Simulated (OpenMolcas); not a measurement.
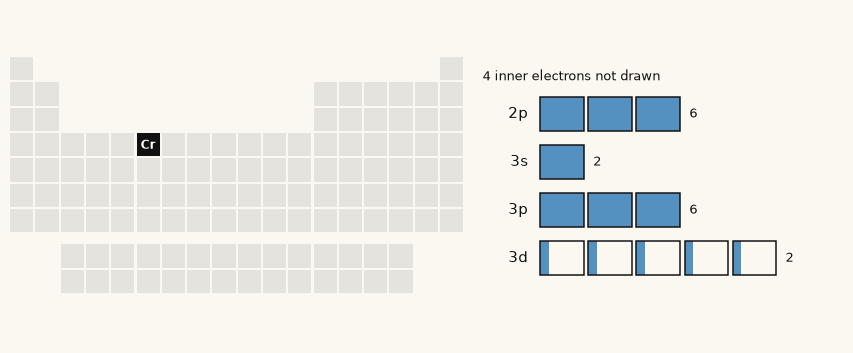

*Left, the place of chromium in the periodic table; right, the outer shells of the leading configuration of the lowest level: a box for each of the 2l + 1 orbitals, shaded by the share of the shell that is filled, with the electron count at the right.*

# Cr⁴⁺: multiconfigurational calculation

System: Cr⁴⁺, among 6 point charges of −1.2 e at 1.82 Å, trigonal prism (D3h), axial distortion 1.17, whose field is part of the energies.
Method: state-averaged CASSCF, active space 2 electrons in the shell 3d, basis ANO-RCC-VDZP, DKH2 scalar Hamiltonian, spin-orbit coupling by RASSI with atomic mean-field integrals (OpenMolcas).

### Summary

| quantity | value |
| --- | --- |
| outcome | converged |
| energy of the lowest spin-free term | −1054.38003 hartree |
| energy of the lowest spin-orbit level | −1054.38204 hartree |
| largest spread among components of a term | 0.0 cm⁻¹ |
| hardware | 1 CPU thread, shared host |
| wall time | 10 s |

### Notes

Without dynamic correlation the splittings between terms come out too large, often by 20 to 50 %. To bear in mind: point charges lack covalency, field too small at true ligand charges.

### The input
```
&GATEWAY
Coord
1

Cr 0.0 0.0 0.0
Basis=ANO-RCC-VDZP
Group=NoSym
NoMove
AngMom=0.0 0.0 0.0
AMFI
XField
6 Angstrom 0
1.534067 0.000000 0.979305 -1.200000
-0.767034 1.328541 0.979305 -1.200000
-0.767034 -1.328541 0.979305 -1.200000
1.534067 0.000000 -0.979305 -1.200000
-0.767034 1.328541 -0.979305 -1.200000
-0.767034 -1.328541 -0.979305 -1.200000
&SEWARD
&RASSCF
FileOrb=start.orb
Symmetry=1
Spin=3
nActEl=2 0 0
Inactive=9
Ras2=5
CIRoot=10 10 1
SDav=10
CIMx=300
Iter=120 100
PrWF=0.3
OrbListing=Nothing
MaxOrb=0
>>> COPY $Project.JobIph JOB001
&RASSCF
FileOrb=start.orb
Symmetry=1
Spin=1
nActEl=2 0 0
Inactive=9
Ras2=5
CIRoot=15 15 1
SDav=15
CIMx=300
Iter=120 100
PrWF=0.3
OrbListing=Nothing
MaxOrb=0
>>> COPY $Project.JobIph JOB002
&RASSI
NrOfJobIphs=2 10 15
1 2 3 4 5 6 7 8 9 10
1 2 3 4 5 6 7 8 9 10 11 12 13 14 15
IphNames
JOB001
JOB002
EJob
SpinOrbit
DIPRint=1.0
SOCoupling=1000.0
Subsets=2
Property=9
'ANGMOM' 1 'ANGMOM' 2 'ANGMOM' 3 'MLTPL  1' 1 'MLTPL  1' 2 'MLTPL  1' 3
'AMFI' 1 'AMFI' 2 'AMFI' 3
SOProperty=3
'ANGMOM' 1 'ANGMOM' 2 'ANGMOM' 3
```

The file start.orb holds starting orbitals from an earlier step. A driver script formed the levels outside the program, from RASSI's spin-orbit matrix and the active-space energies, averaged over the components of each term or state.

### Output (extracts)
```
--- SEWARD ---
Basis set label: CR.ANO-RCC...5S4P2D1F.

      Electronic valence basis set:
      ------------------
      Associated Effective Charge  24.000000 au
      Associated Actual Charge     24.000000 au
      Nuclear Model: Point charge

      Shell  nPrim  nBasis  Cartesian Spherical Contaminant
         s      21       5        X
         p      15       4        X
         d      10       2                 X
         f       6       1                 X
                  Relativistic Douglas-Kroll-Hess integrals:
                    - DKH order of Hamiltonian: 2
                    - DKH order of Properties : 0
                  Atomic mean-field integrals
--- RASSCF ---
Wave function specifications:
      -----------------------------

      Number of closed shell electrons          18
      Number of electrons in active shells       2
      Max number of holes in RAS1 space          0
      Max nr of electrons in RAS3 space          0
      Number of inactive orbitals                9
      Number of active orbitals                  5
      Number of secondary orbitals              20
      Spin quantum number                      1.0
      State symmetry                             1
Orbital specifications:
      -----------------------

      Symmetry species                           1
                                                 a
      Frozen orbitals                            0
      Inactive orbitals                          9
      Active orbitals                            5
      RAS1 orbitals                              0
      RAS2 orbitals                              5
      RAS3 orbitals                              0
      Secondary orbitals                        20
      Deleted orbitals                           0
      Number of basis functions                 34
      Number of CSFs                            10
      Number of root(s) required                10
      Iter CI   SX   CI       RASSCF       Energy    max ROT     max BLB   max BLB  Level Ln srch  Step   QN
          iter iter root      energy       change     param      element    value   shift minimum  type update
 Nr of preliminary CI iterations:   1
      Total energies have been shifted. Add                -1000.00 au
        1   1    7    0   -53.90514235    0.00E+00   2.89E-01*   7  20 1 -5.97E-01*  0.00   0.00    SX    NO
        2   1    7    0   -54.33513717   -4.30E-01* -3.44E-02    9  22 1  1.79E-01*  0.10   0.00    SX    NO
        3   1    7    0   -54.34682276   -1.17E-02* -2.39E-02    7  20 1 -2.63E-02*  0.03   0.00    SX    NO
        4   1    6    0   -54.34776502   -9.42E-04* -9.25E-03    9  22 1  1.40E-02*  0.05   0.00    SX    NO
        5   1    6    0   -54.34793276   -1.68E-04*  3.57E-03    7  20 1 -5.55E-03*  0.04   0.69    QN   YES
        6   1    5    0   -54.34797524   -4.25E-05*  7.00E-04    7  20 1 -2.31E-04*  0.05   1.00    QN   YES
        7   1    5    0   -54.34797541   -1.71E-07* -3.13E-04    9  22 1  1.40E-04*  0.05   0.65    QN   YES
        8   1    4    0   -54.34797548   -7.63E-08* -3.87E-05    8  10 1 -2.12E-05   0.05   1.00    QN   YES
        9   1    4    0   -54.34797548   -5.45E-10   1.34E-05    7  14 1  6.76E-06   0.05   0.71    QN   YES
      Convergence after  9 iterations
       10   1    4    0   -54.34797548   -2.06E-10   1.34E-05    8  10 1 -2.13E-06   0.05   0.71    QN   YES
      Natural orbitals and occupation numbers for root  1
      sym 1:  -0.000000   0.000000   1.000000   0.000000   1.000000
      Natural orbitals and occupation numbers for root  2
      sym 1:   1.000000   0.000000  -0.000000   0.000000   1.000000
      Natural orbitals and occupation numbers for root  3
      sym 1:   0.266484   0.266484  -0.000000   0.733516   0.733516
::    RASSCF root number  1 Total energy:  -1054.38003244
::    RASSCF root number  2 Total energy:  -1054.38003243
::    RASSCF root number  3 Total energy:  -1054.37468068
::    RASSCF root number  4 Total energy:  -1054.37468067
::    RASSCF root number  5 Total energy:  -1054.37039468
::    RASSCF root number  6 Total energy:  -1054.36968375
::    RASSCF root number  7 Total energy:  -1054.36965756
::    RASSCF root number  8 Total energy:  -1054.28931264
::    RASSCF root number  9 Total energy:  -1054.28931260
::    RASSCF root number 10 Total energy:  -1054.28196738
--- RASSCF ---
Wave function specifications:
      -----------------------------

      Number of closed shell electrons          18
      Number of electrons in active shells       2
      Max number of holes in RAS1 space          0
      Max nr of electrons in RAS3 space          0
      Number of inactive orbitals                9
      Number of active orbitals                  5
      Number of secondary orbitals              20
      Spin quantum number                      0.0
      State symmetry                             1
Orbital specifications:
      -----------------------

      Symmetry species                           1
                                                 a
      Frozen orbitals                            0
      Inactive orbitals                          9
      Active orbitals                            5
      RAS1 orbitals                              0
      RAS2 orbitals                              5
      RAS3 orbitals                              0
      Secondary orbitals                        20
      Deleted orbitals                           0
      Number of basis functions                 34
      Number of CSFs                            15
      Number of root(s) required                15
      Iter CI   SX   CI       RASSCF       Energy    max ROT     max BLB   max BLB  Level Ln srch  Step   QN
          iter iter root      energy       change     param      element    value   shift minimum  type update
 Nr of preliminary CI iterations:   1
      Total energies have been shifted. Add                -1000.00 au
        1   1    6    0   -54.26309798    0.00E+00   1.61E-02   11  24 1 -8.36E-03*  0.05   0.00    SX    NO
        2   1    6    0   -54.26366806   -5.70E-04*  3.80E-03    9  20 1 -8.74E-03*  0.03   0.00    SX    NO
        3   1    6    0   -54.26371900   -5.09E-05*  1.72E-03    9  20 1  3.05E-03*  0.04   0.00    SX    NO
        4   1    5    0   -54.26372793   -8.93E-06* -7.49E-04    9  20 1 -1.30E-03*  0.04   0.00    SX    NO
        5   1    5    0   -54.26372961   -1.68E-06* -2.73E-04    8  21 1  5.48E-04*  0.04   0.69    QN   YES
        6   1    4    0   -54.26373004   -4.36E-07* -3.37E-05    7  22 1  1.39E-05   0.04   1.00    QN   YES
        7   1    4    0   -54.26373005   -6.81E-10  -1.29E-05    7  22 1 -7.65E-06   0.04   0.66    QN   YES
      Convergence after  7 iterations
        8   1    4    0   -54.26373005   -2.55E-10  -1.29E-05    9  12 1  3.42E-07   0.04   0.66    QN   YES
      Natural orbitals and occupation numbers for root  1
      sym 1:   0.050527   0.050526   0.443524   0.443524   1.011900
      Natural orbitals and occupation numbers for root  2
      sym 1:   0.682659   0.316730   0.000001   0.316731   0.683880
      Natural orbitals and occupation numbers for root  3
      sym 1:   0.316730  -0.000000   0.316730   0.683270   0.683270
::    RASSCF root number  1 Total energy:  -1054.30580087
::    RASSCF root number  2 Total energy:  -1054.30365504
::    RASSCF root number  3 Total energy:  -1054.30365503
::    RASSCF root number  4 Total energy:  -1054.29936822
::    RASSCF root number  5 Total energy:  -1054.29936821
::    RASSCF root number  6 Total energy:  -1054.26704397
::    RASSCF root number  7 Total energy:  -1054.26651607
::    RASSCF root number  8 Total energy:  -1054.26651603
::    RASSCF root number  9 Total energy:  -1054.26148959
::    RASSCF root number 10 Total energy:  -1054.26148959
::    RASSCF root number 11 Total energy:  -1054.25672781
::    RASSCF root number 12 Total energy:  -1054.25671445
::    RASSCF root number 13 Total energy:  -1054.25579712
::    RASSCF root number 14 Total energy:  -1054.25579712
::    RASSCF root number 15 Total energy:  -1054.09601156
--- RASSI ---
SPIN-FREE ENERGIES:
  (Shifted by EMIN (a.u.) =      -1054.3800324384)

 SF State       Relative EMIN(au)   Rel lowest level(eV)    D:o, cm**(-1)      L_eff

     1             0.0000000000        0.0000000000              0.0000         3.0
     2             0.0000000045        0.0000001226              0.0010         3.0
     3             0.0053517608        0.1456288291           1174.5757         3.0
     4             0.0053517636        0.1456289069           1174.5763         3.0
     5             0.0096377592        0.2622567880           2115.2436         3.0
     6             0.0103486846        0.2816020533           2271.2737         3.0
     7             0.0103748829        0.2823149450           2277.0236         3.0
    11             0.0742315639        2.0199437576          16291.9451         2.2
    12             0.0763774024        2.0783349965          16762.9022         2.0
    13             0.0763774056        2.0783350838          16762.9029         2.0
    14             0.0806642200        2.1949852465          17703.7499         2.1
    15             0.0806642248        2.1949853765          17703.7510         2.1
     8             0.0907198016        2.4686115625          19910.6950         1.0
     9             0.0907198360        2.4686124973          19910.7026         1.0
    10             0.0980650566        2.6684861335          21522.7922         1.0
    16             0.1129884716        3.0745729428          24798.1032         3.9
    17             0.1135163712        3.0889378210          24913.9637         4.0
    18             0.1135164106        3.0889388954          24913.9724         4.0
    19             0.1185428465        3.2257151827          26017.1475         4.0
    20             0.1185428480        3.2257152244          26017.1479         4.0
    21             0.1233046280        3.3552898582          27062.2378         4.0
    22             0.1233179852        3.3556533250          27065.1693         4.0
    23             0.1242353159        3.3806151668          27266.5002         4.0
    24             0.1242353159        3.3806151668          27266.5002         4.0
    25             0.2840208811        7.7286018963          62335.3782         0.0
     Dipole printing threshold changed to   1.00000000E+00

++ Dipole transition strengths (spin-free states):
   -----------------------------------------------
     for osc. strength at least  1.00000000E+00

  ( Max oscillator strength is only    1.0437518742970496E-006 )
--
Eigenvalues of complex Hamiltonian:
   -----------------------------------
  (Shifted by EMIN (a.u.) =      -1054.3800324384)

 SO State       Relative EMIN(au)   Rel lowest level(eV)    D:o, cm**(-1)     J-value

     1            -0.0020117713        0.0000000000              0.0000         2.2
     2            -0.0020117706        0.0000000209              0.0002         2.2
     3            -0.0006791537        0.0362623719            292.4758         2.2
     4            -0.0006791494        0.0362624909            292.4767         2.2
     5             0.0013328858        0.0910127565            734.0674         2.4
     6             0.0013334395        0.0910278251            734.1889         2.4
     7             0.0033522687        0.1459629656           1177.2707         2.2
     8             0.0045812308        0.1794047267           1446.9967         3.0
     9             0.0050064325        0.1909750552           1540.3177         2.9
    10             0.0050064335        0.1909750818           1540.3179         2.9
    11             0.0064955701        0.2314965549           1867.1456         3.2
    12             0.0064955711        0.2314965806           1867.1458         3.2
    13             0.0082478219        0.2791777545           2251.7204         2.0
    14             0.0082478230        0.2791777835           2251.7207         2.0
    15             0.0103637581        0.3367553111           2716.1148         3.6
    16             0.0103637592        0.3367553412           2716.1150         3.6
    17             0.0105380860        0.3414990144           2754.3753         2.0
    18             0.0105637315        0.3421968645           2760.0038         2.0
    19             0.0107609637        0.3475638264           2803.2913         3.9
    20             0.0126597241        0.3992317284           3220.0210         1.6
    21             0.0126597241        0.3992317284           3220.0210         1.6
    22             0.0741125077        2.0714471591          16707.3481         2.2
    23             0.0761499935        2.1268899735          17154.5245         1.1
    24             0.0761499966        2.1268900581          17154.5252         1.1
    25             0.0803572993        2.2413765967          18077.9214         1.8
    26             0.0803573048        2.2413767442          18077.9226         1.8
    27             0.0898083293        2.4985522240          20152.1827         0.7
    28             0.0899484694        2.5023656310          20182.9399         1.0
    29             0.0908417539        2.5266731397          20378.9932         1.2
    30             0.0908417870        2.5266740403          20379.0005         1.2
    31             0.0917967454        2.5526597810          20588.5896         1.0
    32             0.0917967453        2.5526597785          20588.5896         1.0
    33             0.0983090607        2.7298689091          22017.8776         1.4
    34             0.0983090613        2.7298689245          22017.8778         1.4
    35             0.0983099234        2.7298923831          22018.0670         1.7
    36             0.1130356910        3.1306009348          25249.9994         3.9
    37             0.1135465577        3.1445023250          25362.1217         3.9
    38             0.1135465971        3.1445033984          25362.1303         3.9
    39             0.1185654475        3.2810732752          26463.6407         3.5
    40             0.1185654491        3.2810733169          26463.6410         3.5
    41             0.1233242239        3.4105661758          27508.0713         2.9
Weights of the five most important spin-orbit-free states for each spin-orbit state.

 SO State  Total energy (au)           Spin-free states, spin, and weights
 -------------------------------------------------------------------------------------------------------
    1        -0.002012       1 1.0  0.4698    2 1.0  0.4698    3 1.0  0.0581    5 1.0  0.0017   15 0.0  0.0006
    2        -0.002012       1 1.0  0.4698    2 1.0  0.4698    4 1.0  0.0581    5 1.0  0.0017   14 0.0  0.0006
    3        -0.000679       1 1.0  0.9175    4 1.0  0.0296    3 1.0  0.0296    6 1.0  0.0114    7 1.0  0.0114
    4        -0.000679       2 1.0  0.9175    3 1.0  0.0296    4 1.0  0.0296    6 1.0  0.0114    7 1.0  0.0114
    5         0.001333       2 1.0  0.4894    1 1.0  0.4894    6 1.0  0.0211   21 0.0  0.0001    3 1.0  0.0000
    6         0.001333       2 1.0  0.4894    1 1.0  0.4894    7 1.0  0.0210   22 0.0  0.0001    4 1.0  0.0000
    7         0.003352       4 1.0  0.4208    3 1.0  0.4208    5 1.0  0.1572   11 0.0  0.0011   16 0.0  0.0000
    8         0.004581       3 1.0  0.5000    4 1.0  0.5000    9 1.0  0.0000    8 1.0  0.0000    6 1.0  0.0000
    9         0.005006       3 1.0  0.8070    5 1.0  0.1354    2 1.0  0.0287    1 1.0  0.0287   15 0.0  0.0002
   10         0.005006       4 1.0  0.8070    5 1.0  0.1354    1 1.0  0.0287    2 1.0  0.0287   14 0.0  0.0002
   11         0.006496       4 1.0  0.4600    3 1.0  0.4600    2 1.0  0.0462    6 1.0  0.0169    7 1.0  0.0168
   12         0.006496       4 1.0  0.4600    3 1.0  0.4600    1 1.0  0.0462    6 1.0  0.0169    7 1.0  0.0168
```

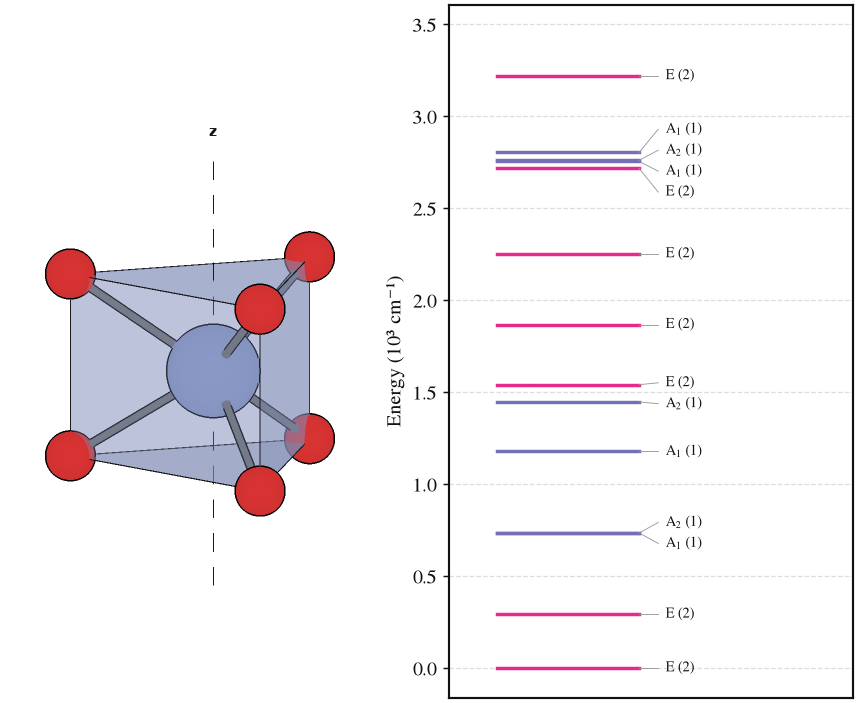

*Cr⁴⁺ (3d²) among 6 point charges of −1.2 e at 1.82 Å, arranged as: trigonal prism (D3h), axial distortion 1.17, with its levels. Labels give the representation in O, Td, D4 or D3 as the site allows (double group for half-integer spin) where it could be assigned and, in brackets, the degeneracy; spin-free states, where drawn, share the zero of the spin-orbit levels.*

The ground level is E, doubly degenerate, 100 % from states of spin multiplicity 3. Its principal g values are all close to zero. The next level lies at 292 cm⁻¹ (E).
